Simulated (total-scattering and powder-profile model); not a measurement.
# How small crystallites broaden the lines of MgO

MgO (space group Pm3̄n, No. 223), a = 5.641 Å (computed by DFT). The lines were simulated for Mo Kα₁ and Kα₂ radiation with everything equal but the crystallites: large ones, ones of 100 nm and 30 nm, and ones with a microstrain of 0.4 %. The left panel shows the shape that the simulation gives one line, without its neighbours; the right one shows the widths of all lines. All widths are those of the Kα₁ line alone; the Kα₂ line beside it widens the peak that is measured.

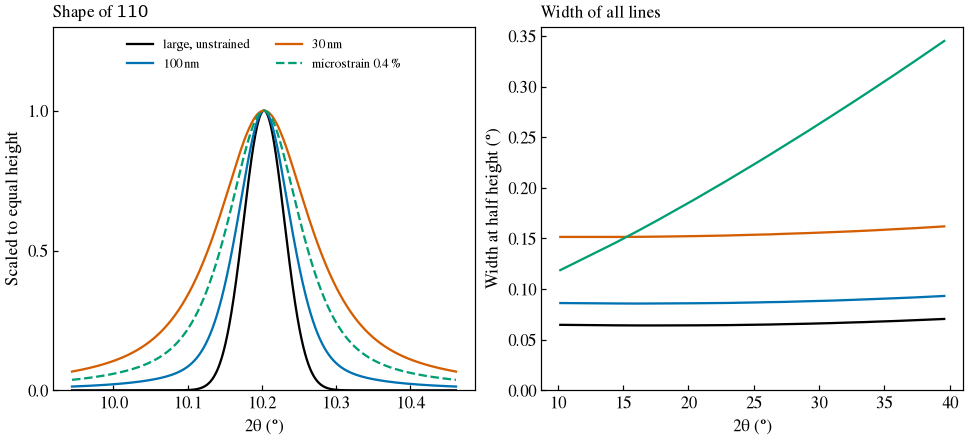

(110) at 10.2° is 0.065° wide for large, unstrained crystallites, which is the instrument's share, and 0.151° for crystallites of 30 nm. Scherrer's formula D = 0.9λ/(β cos θ), with the difference of 0.087° as β, gives 42 nm against the 30 nm put in; the two widths don't simply add, since the instrument's part is Gaussian and that of the size Lorentzian. Microstrain, a spread of the lattice constants, broadens lines by 4ε tan θ and so acts most at high angles (0.119° to 0.345° wide over this range at 0.4 %), while the size broadens them by 1/cos θ, nearly evenly at low angles. That difference tells the two apart. MgO normally takes another structure (Fm3̄m).
